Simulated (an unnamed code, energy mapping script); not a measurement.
# Spin model of Mn3Si from collinear orders

Wanted: the magnetic order of Mn3Si, its couplings and an estimate of its ordering temperature, by LDA.

Program: the unnamed code. Level of theory: LDA; plane waves, collinear spin, no spin–orbit coupling. Results are calculated unless marked as measured.

In doubt: warnings of the run leave room for a lower electronic state (step 3), so energies may not be the lowest and differences between runs may mislead.

## 1. The structure

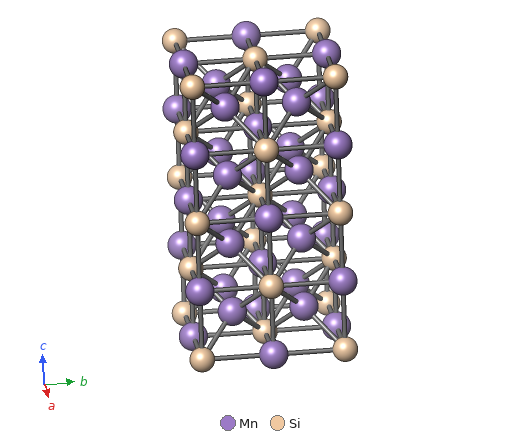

The cell as given, slightly off an axis (manganese light purple, silicon light orange). 1×1×2 cells are drawn. This picture shows the conventional cell, with its axes. Some periodic images of atoms are drawn too.

As a file:

```cif
data_structure
_symmetry_space_group_name_H-M 'P 1'
_symmetry_Int_Tables_number 1
_cell_length_a 4.0461
_cell_length_b 4.0461
_cell_length_c 4.0461
_cell_angle_alpha 60.000
_cell_angle_beta 60.000
_cell_angle_gamma 60.000
_cell_volume 46.84
loop_
_atom_site_label
_atom_site_type_symbol
_atom_site_fract_x
_atom_site_fract_y
_atom_site_fract_z
_atom_site_occupancy
Mn1 Mn 0.50000 0.50000 0.50000 1
Mn2 Mn 0.25000 0.25000 0.25000 1
Mn3 Mn 0.75000 0.75000 0.75000 1
Si4 Si 0.00000 0.00000 0.00000 1
```

A plain semilocal functional is the cheapest rung. It tends to spread open shells too far.

## 2. Run 1 (parallel; cell A, 4 atoms)

The parallel order is the zero of energy for this cell and mesh.

Input file input.yaml:

```yaml
crystal:
  lattice:
    - [0.0, 2.861, 2.861]
    - [2.861, 0.0, 2.861]
    - [2.861, 2.861, 0.0]
  atoms:
    - { symbol: Mn, position: [0.5, 0.5, 0.5], spin: 3.5 }
    - { symbol: Mn, position: [0.25, 0.25, 0.25], spin: 3.5 }
    - { symbol: Mn, position: [0.75, 0.75, 0.75], spin: 3.5 }
    - { symbol: Si, position: [0.0, 0.0, 0.0] }
magnetization:
  spin_polarized: true
kpoints:
  mp_grid: { grid: [12, 12, 12] }
hamiltonian:
  xc: lda
scf:
  occupations: { method: fermi_dirac, width: 0.1 }
output:
  eigenvalues: true
```

Run with:

```bash
> dft run input.yaml --threads 4 --pin off --max-ram 8192MiB --backend cpu --events-out ev --progress --plain --runs-dir out
```

Numbers of over 12 decimals in the logs are rounded to 6 here.

Output:

```text
Engine: dft, aarch64-unknown-linux-gnu
Pseudopotentials: kind: paw
Pseudopotential: Mn, paw, valence charge 15, recommended cutoff 420 eV (normal), Mn.paw
Pseudopotential: Si, paw, valence charge 4, recommended cutoff 420 eV (normal), Si.paw
Functional definition: SPW92
  exchange = slater_x
  correlation = pw_c
Crystal: 4 atoms, lattice volume = 46.836 Å³
Basis set: ecut = 420 eV, 941 PW (Γ)
Bands: 36, of which v1, the nominal top of the filled ones, is band 25 counted from 1 (24 counted from 0)
Symmetry: 48 space group operations
Space group: Fm-3m (ITA 225), of the structure as read, at distance tolerance 3.6e-5 Å
Magnetic group: BNS 225.116 (UNI 1618), of the structure as read, at distance tolerance 3.6e-5 Å
k-points: 72 of 1728
Non-local potential: Mn, projectors of the file, l = 0: 3, l = 1: 2, l = 2: 3, l = 3: 1
Non-local potential: Si, projectors of the file, l = 0: 2, l = 1: 2, l = 2: 2
PAW form: soft (Blöchl's): semilocal exchange-correlation on the pseudo side does not see the compensation charge
PAW frozen core: Mn, regenerated for the run's functional, and the local potential with it (the file was generated under x = pbe(κ = 0.804, μ = 0.219515), c = pbe(β = 0.066725))
PAW frozen core: Si, regenerated for the run's functional, and the local potential with it (the file was generated under x = pbe(κ = 0.804, μ = 0.219515), c = pbe(β = 0.066725))
PAW one-centre angular grid: Mn, 590 points (default); XC on 64 Gauss nodes
PAW one-centre angular grid: Si, 110 points (default); XC on 64 Gauss nodes
Initial density: superposition of atomic densities (chi_scale 0.1, normalization cell)
Starting moments: Σ|m| = 10.5 μB on 3 of 4 sites
Initial wavefunctions: pseudopotential atomic-orbital guess
Functional: x = slater, c = lda
SCF iter   1: F=—  HF=-12137.903487 eV  |F-HF|=—  |Δ(HF+E_count)|=         —  Δρ=3.09e-1 (↑3.09e-1 ↓1.87e-1)  dr2=6.71e0  dr2_m=2.59e1  M=2.169 μB ∫|m|=2.264 μB  β_m=0.30  ethr=3.10e-3  ⟨swp⟩=5.3  Hψ=18197  notcnv=0  defer=5
Mixer restart at iter 1: flushing history
preconditioner: auto → Kerker (q_TF=auto, 2.749 Å⁻¹)  [metal: Δε(μ)=0.009 eV  Ē_g=7.255 eV  σ=0.100 eV  W_gap=0.02  n_scr=14 (ndim 8)  ℏωp=27.1 eV  f_vac=0.000  D(μ)=3.78/eV (n_scr^D=58)]
spin=Collinear: Kerker preconditioning applied to the charge; magnetization (m = ρ↑ − ρ↓) channel mixes plain (no charge-response kernel on spin).
SCF iter   2: F=—  HF=-12132.588754 eV  |F-HF|=—  |Δ(HF+E_count)|=    5.31e0  Δρ=1.77e-1 (↑1.77e-1 ↓1.52e-1)  dr2=5.82e-1  dr2_m=1.15e1  M=2.475 μB ∫|m|=2.572 μB  β_m=0.54  ethr=3.10e-3  ⟨swp⟩=3.1  Hψ=10829  notcnv=0  defer=171
SCF iter   3: F=—  HF=-12133.522370 eV  |F-HF|=—  |Δ(HF+E_count)|=   9.34e-1  Δρ=6.59e-2 (↑6.59e-2 ↓5.38e-2)  dr2=1.33e-1  dr2_m=1.51e0  M=1.990 μB ∫|m|=2.132 μB  β_m=0.64  ethr=1.19e-3  ⟨swp⟩=3.0  Hψ=9801  notcnv=0  defer=171
SCF iter   4: F=—  HF=-12133.651643 eV  |F-HF|=—  |Δ(HF+E_count)|=   1.29e-1  Δρ=4.12e-2 (↑2.82e-2 ↓4.12e-2)  dr2=2.07e-1  dr2_m=4.95e-1  M=1.318 μB ∫|m|=3.168 μB  β_m=0.82  ethr=2.72e-4  ⟨swp⟩=2.0  Hψ=9899  notcnv=0  defer=178
SCF iter   5: F=—  HF=-12133.458315 eV  |F-HF|=—  |Δ(HF+E_count)|=   1.93e-1  Δρ=2.83e-2 (↑1.50e-2 ↓2.83e-2)  dr2=1.60e-1  dr2_m=1.72e-1  M=1.118 μB ∫|m|=3.869 μB  β_m=0.81  ethr=2.72e-4  ⟨swp⟩=2.6  Hψ=10245  notcnv=0  defer=179
SCF iter   6: F=—  HF=-12133.546114 eV  |F-HF|=—  |Δ(HF+E_count)|=   8.78e-2  Δρ=9.54e-3 (↑9.54e-3 ↓7.69e-3)  dr2=6.85e-2  dr2_m=1.18e-2  M=1.142 μB ∫|m|=3.612 μB  β_m=0.66  ethr=2.72e-4  ⟨swp⟩=2.3  Hψ=9678  notcnv=0  defer=180
SCF iter   7: F=—  HF=-12133.549355 eV  |F-HF|=—  |Δ(HF+E_count)|=   3.24e-3  Δρ=8.87e-3 (↑8.47e-3 ↓8.87e-3)  dr2=1.54e-3  dr2_m=3.19e-2  M=1.173 μB ∫|m|=3.619 μB  β_m=0.68  ethr=1.40e-4  ⟨swp⟩=2.0  Hψ=8495  notcnv=0  defer=180
SCF iter   8: F=—  HF=-12133.548108 eV  |F-HF|=—  |Δ(HF+E_count)|=   1.25e-3  Δρ=6.85e-3 (↑5.92e-3 ↓6.85e-3)  dr2=5.37e-4  dr2_m=1.74e-2  M=1.158 μB ∫|m|=3.695 μB  β_m=0.84  ethr=3.14e-6  ⟨swp⟩=2.5  Hψ=8753  notcnv=0  defer=180
SCF iter   9: F=—  HF=-12133.546016 eV  |F-HF|=—  |Δ(HF+E_count)|=   2.09e-3  Δρ=2.08e-3 (↑1.64e-3 ↓2.08e-3)  dr2=9.57e-5  dr2_m=1.48e-3  M=1.142 μB ∫|m|=3.749 μB  β_m=0.92  ethr=1.10e-6  ⟨swp⟩=2.1  Hψ=7681  notcnv=0  defer=180
SCF iter  10: F=—  HF=-12133.545843 eV  |F-HF|=—  |Δ(HF+E_count)|=   1.73e-4  Δρ=2.27e-4 (↑2.27e-4 ↓2.16e-4)  dr2=5.74e-5  dr2_m=8.75e-6  M=1.137 μB ∫|m|=3.766 μB  β_m=0.94  ethr=1.95e-7  ⟨swp⟩=2.4  Hψ=8333  notcnv=0  defer=179
SCF iter  11: F=—  HF=-12133.545836 eV  |F-HF|=—  |Δ(HF+E_count)|=   6.91e-6  Δρ=1.27e-4 (↑1.27e-4 ↓4.32e-5)  dr2=4.39e-6  dr2_m=2.67e-6  M=1.137 μB ∫|m|=3.770 μB  β_m=0.97  ethr=1.17e-7  ⟨swp⟩=1.9  Hψ=6182  notcnv=0  defer=179
SCF iter  12: F=—  HF=-12133.545838 eV  |F-HF|=—  |Δ(HF+E_count)|=   1.37e-6  Δρ=7.37e-5 (↑7.37e-5 ↓9.42e-6)  dr2=3.00e-6  dr2_m=4.96e-7  M=1.137 μB ∫|m|=3.771 μB  β_m=0.98  ethr=8.97e-9  ⟨swp⟩=1.3  Hψ=5292  notcnv=0  defer=179
SCF iter  13: F=—  HF=-12133.545838 eV  |F-HF|=—  |Δ(HF+E_count)|=   1.28e-7  Δρ=1.26e-5 (↑9.32e-6 ↓1.26e-5)  dr2=2.24e-7  dr2_m=2.79e-9  M=1.137 μB ∫|m|=3.770 μB  β_m=0.86  ethr=6.11e-9  ⟨swp⟩=1.9  Hψ=5634  notcnv=0  defer=179
SCF iter  14: F=—  HF=-12133.545838 eV  |F-HF|=—  |Δ(HF+E_count)|=   1.50e-8  Δρ=2.85e-6 (↑2.59e-6 ↓2.85e-6)  dr2=4.79e-9  dr2_m=1.36e-9  M=1.137 μB ∫|m|=3.770 μB  β_m=0.93  ethr=4.58e-10  ⟨swp⟩=2.2  Hψ=6935  notcnv=0  defer=179
SCF iter  15: F=-12133.545838 eV  HF=-12133.545838 eV  |F-HF|=5.92e-9  |Δ(HF+E_count)|=  4.78e-10  Δρ=1.86e-6 (↑1.86e-6 ↓1.35e-6)  dr2=5.82e-9  dr2_m=4.49e-11  M=1.137 μB ∫|m|=3.770 μB  ethr=9.78e-12  ⟨swp⟩=6.3  Hψ=17930  notcnv=0
SCF 1 converged in 15 iterations: F = -12133.545838 eV  dr2 = 5.82e-9
  greatest PAW one-centre occupation: 1.001 electrons in one spin orbital (limit 2), on the Mn atom at site 0 (counted from 0), in its partial waves of l = 1
SCF converged after 15 iterations
Magnetization: 1.1366 μB (25.0683 up, 23.9317 down)
Absolute magnetization: 3.7705 μB (∫|ρ↑−ρ↓|, with the PAW one-centre terms)
Spin contamination: 1.0010 ħ² per cell (⟨S²⟩ above its minimum at these occupations)
Per-site moments (μB) at R_I (Å): [(2.295332, 1.022051), (-0.618499, 1.022051), (-0.618499, 1.022051), (0.029680, 1.022051)]
Free energy (F): -12133.545838 eV
Harris-Foulkes:  -12133.545838 eV  (|F-HF|=5.92e-9)
Internal energy: -12133.417813 eV  (E = F + TS)
E sigma→0 (E₀):  -12133.481825 eV
Entropy (-TS):   -0.128025 eV (-32.006 meV/atom)
Fermi energy:    16.860791 eV
--- Per-component energies (eV) ---
  E_band       = -569.179978
  E_kinetic    = 968.024183
  E_local      = -5754.363167  (includes V_loc(G=0)·N_el)
  E_nonlocal   = 756.075152
  E_hartree    = 2422.782890
  E_xc         = -399.335353
  E_vxc        = -490.679600  (∫ρ·V_xc dr)
  E_paw        = -4209.570252  (= ΣΔE_a)
  E_vpaw       = -893.803325  (= ΣTr[D̂ρ^β])
  E_aug_tail   = -0.000023  (compensation charges beyond the density's cutoff)
  E_ewald      = -5918.267432
  E_core_change = 1.236190  (= ΣΔE_core)
  E_smearing   = -0.128025  (= −TS)
  E_closure    = -0.000000  (closes the sum)
  Σ components = -12133.545838   (vs F -12133.545838, Δ=0.00e0)
--- Band table (eV; the first three rows and the last of 144) ---
  k-point 0 ↑: bands = [... 21 lower, 16.8491, 16.8491, 17.5190, 17.5190, 17.5190, 18.0980, 18.0980, 20.2409, ... 7 higher]
  k-point 1 ↑: bands = [... 21 lower, 16.8342, 16.8342, 17.3858, 17.4377, 17.4377, 18.0845, 18.0845, 20.2831, ... 7 higher]
  k-point 2 ↑: bands = [... 21 lower, 16.7882, 16.7882, 17.1122, 17.2381, 17.2381, 18.0188, 18.0188, 20.2399, ... 7 higher]
  k-point 71 ↓: bands = [... 21 lower, 15.5023, 16.0358, 16.2950, 17.7886, 17.7886, 18.0022, 18.0022, 18.0292, ... 7 higher]
```

Run time: 7.5 s. Hardware: 4 threads of Arm Neoverse V1, shared host; peak memory 0.51 GiB; 25 s of CPU time.

Spin moment in the sphere by atom:

| atom | spin moment in the sphere (μB) |
| --- | --- |
| Mn1 | 2.30 |
| Mn2 | -0.62 |
| Mn3 | -0.62 |
| Si4 | 0.03 |

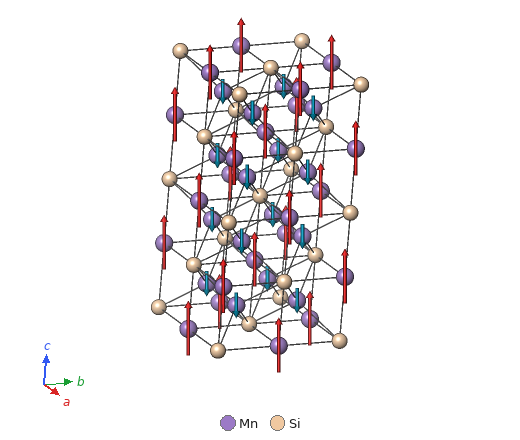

Spin moment in the sphere as arrows, the longest 2.30 μB. Up and down stand for the sign. Arrows give size and sign along the axis of quantisation, drawn up and down the page. Each arrow also spans its atom, so small moments look longer than they are. The two directions have two colours. 1×1×2 conventional cells are drawn. Some periodic images of atoms are drawn too.

The run ends ferrimagnetic, not as typed: a moment turned or collapsed in the SCF or in the program's search for a lower state.

## 3. Parallel start in cell B (8 atoms)

The parallel order again, as the reference for this cell.

Input file input.yaml:

```yaml
crystal:
  lattice:
    - [0.0, -2.861, -2.861]
    - [-2.861, 0.0, -2.861]
    - [2.861, 2.861, -5.722]
  atoms:
    - { symbol: Mn, position: [0.75, 0.75, 0.75], spin: 3.5 }
    - { symbol: Mn, position: [0.25, 0.25, 0.25], spin: 3.5 }
    - { symbol: Mn, position: [0.125, 0.125, 0.625], spin: 3.5 }
    - { symbol: Mn, position: [0.625, 0.625, 0.125], spin: 3.5 }
    - { symbol: Mn, position: [0.375, 0.375, 0.875], spin: 3.5 }
    - { symbol: Mn, position: [0.875, 0.875, 0.375], spin: 3.5 }
    - { symbol: Si, position: [0.5, 0.5, 0.5] }
    - { symbol: Si, position: [0.0, 0.0, 0.0] }
magnetization:
  spin_polarized: true
kpoints:
  mp_grid: { grid: [11, 11, 11] }
hamiltonian:
  xc: lda
scf:
  occupations: { method: fermi_dirac, width: 0.1 }
output:
  eigenvalues: true
```

Output:

```text
[...]
Crystal: 8 atoms, lattice volume = 93.673 Å³
Basis set: ecut = 420 eV, 1853 PW (Γ)
Bands: 72, of which v1, the nominal top of the filled ones, is band 49 counted from 1 (48 counted from 0)
Symmetry: 24 space group operations
[...]
k-points: 146 of 1331
[...]
Starting moments: Σ|m| = 21 μB on 6 of 8 sites
[...]
SCF iter   1: F=—  HF=-24275.829574 eV  |F-HF|=—  |Δ(HF+E_count)|=         —  Δρ=3.09e-1 (↑3.09e-1 ↓1.87e-1)  dr2=1.35e1  dr2_m=5.17e1  M=4.347 μB ∫|m|=4.534 μB  β_m=0.30  ethr=3.10e-3  ⟨swp⟩=5.7  Hψ=73483  notcnv=0  defer=131
[...]
SCF iter  15: F=-24267.091691 eV  HF=-24267.091691 eV  |F-HF|=5.25e-9  |Δ(HF+E_count)|=  9.09e-11  Δρ=1.45e-6 (↑1.45e-6 ↓7.09e-7)  dr2=5.30e-9  dr2_m=1.30e-10  M=2.274 μB ∫|m|=7.539 μB  ethr=1.01e-11  ⟨swp⟩=7.0  Hψ=80266  notcnv=0
SCF 1 converged in 15 iterations: F = -24267.091691 eV  dr2 = 5.30e-9
[...]
WARN: an SCF from antiferromagnetic starting moments (-3.50, 3.50, 3.50, -3.50, 3.50, -3.50, 0.00, 0.00 Bohr magnetons, atom by atom) was not made, by what the run has read of turns of its moments that order reads lower: the deck asks for what bars it, or types moments that do (magnetization.spin_polarized, in the input reference, names some of the keys), or the run goes by scf.lower_state_search: light, the default, which as a rule tries one only behind a close that has lost an order of both signs, or on which an open d or half-filled 4f shell of a PAW file has lost a moment that was set nearer to Hund's than to what is left; [rest of the remark cut]
SCF converged after 15 iterations
Magnetization: 2.2738 μB (50.1369 up, 47.8631 down)
Absolute magnetization: 7.5390 μB (∫|ρ↑−ρ↓|, with the PAW one-centre terms)
[...]
Per-site moments (μB) at R_I (Å): [(2.295086, 1.022051), (2.295086, 1.022051), (-0.618215, 1.022051), (-0.618215, 1.022051), (-0.618215, 1.022051), (-0.618215, 1.022051), (0.029678, 1.022051), (0.029678, 1.022051)]
Free energy (F): -24267.091691 eV
[...]
Internal energy: -24266.835517 eV  (E = F + TS)
E sigma→0 (E₀):  -24266.963604 eV
Entropy (-TS):   -0.256175 eV (-32.022 meV/atom)
Fermi energy:    16.860561 eV
[...]
--- Band table (eV; the first three rows and the last of 292) ---
  k-point 0 ↑: bands = [... 45 lower, 16.6959, 16.6959, 16.8490, 16.8490, 17.3989, 17.3989, 17.5188, 17.5188, ... 19 higher]
  k-point 1 ↑: bands = [... 45 lower, 16.7153, 16.7153, 16.8446, 16.8446, 17.4236, 17.4236, 17.4764, 17.4937, ... 19 higher]
  k-point 2 ↑: bands = [... 45 lower, 16.7614, 16.7614, 16.8313, 16.8313, 17.3632, 17.4231, 17.4231, 17.4935, ... 19 higher]
  k-point 145 ↓: bands = [... 45 lower, 15.9127, 16.1635, 16.1887, 17.6724, 17.6747, 17.7674, 17.8012, 17.9692, ... 19 higher]
```

The job ended after 60 s (4 threads; peak memory 1.5 GiB; 3.8 min of CPU time).

Spin moment in the sphere by atom:

| atom | spin moment in the sphere (μB) |
| --- | --- |
| Mn1 | 2.30 |
| Mn2 | 2.30 |
| Mn3 | -0.62 |
| Mn4 | -0.62 |
| Mn5 | -0.62 |
| Mn6 | -0.62 |
| Si7 | 0.03 |
| Si8 | 0.03 |

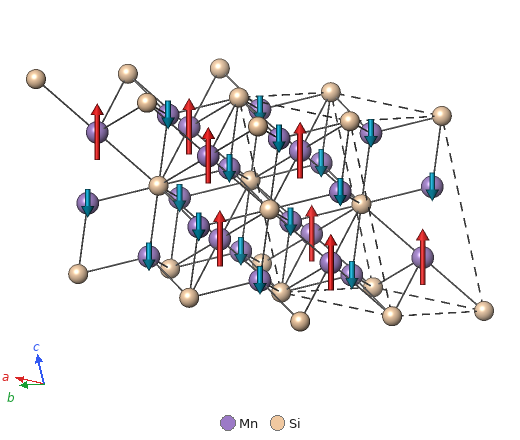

Spin moment in the sphere as arrows, the longest 2.30 μB. Up and down stand for the sign. Arrows give size and sign along the axis of quantisation, drawn up and down the page. Each arrow also spans its atom, so small moments look longer than they are. The two directions have two colours. 2×2×1 cells are drawn. Some periodic images of atoms are drawn too.

The run ends ferrimagnetic, not as typed: a moment turned or collapsed in the SCF or in the program's search for a lower state.

## 4. From energies to couplings

Each energy difference is a sum of couplings weighted by the pairs that the order reverses. A few near shells are fitted to the differences by least squares. Energies are those extrapolated to zero occupation width, not the free energies F.

The orders that converged (zero: parallel moments in the same cell):

| order | atoms | energy (meV a magnetic atom) | moments (μB) | moments kept as typed |
| --- | --- | --- | --- | --- |
| parallel in cell A (typed; ended ferrimagnetic) | 4 | - | 0.62 to 2.30 | no |
| parallel in cell B (typed; ended ferrimagnetic) | 8 | - | 0.62 to 2.30 | no |

No pair of orders in one cell converged with its signs kept, so no coupling can be fitted.

## 5. Summary of results

```yaml
couplings: not obtained
```

Only parallel starts were run, since none kept its moments as typed; they end ferrimagnetic.

[Logs and program files are shortened in this print: banners, set-up blocks, solver, clock and traceback lines can be left out without a mark of their own.]

[Logs are printed without paths, hosts, clocks, repeated set-up lines and the standing remarks that a program may print on its own settings, such as how far it seeks lower states.]

[Hosts, paths, dates, database ids (printed as entryN), source tags and the programs' standing remarks are cut or masked in the printed files.]

[Where a cell is said to come from a database of computed structures, the database is the Materials Project.]
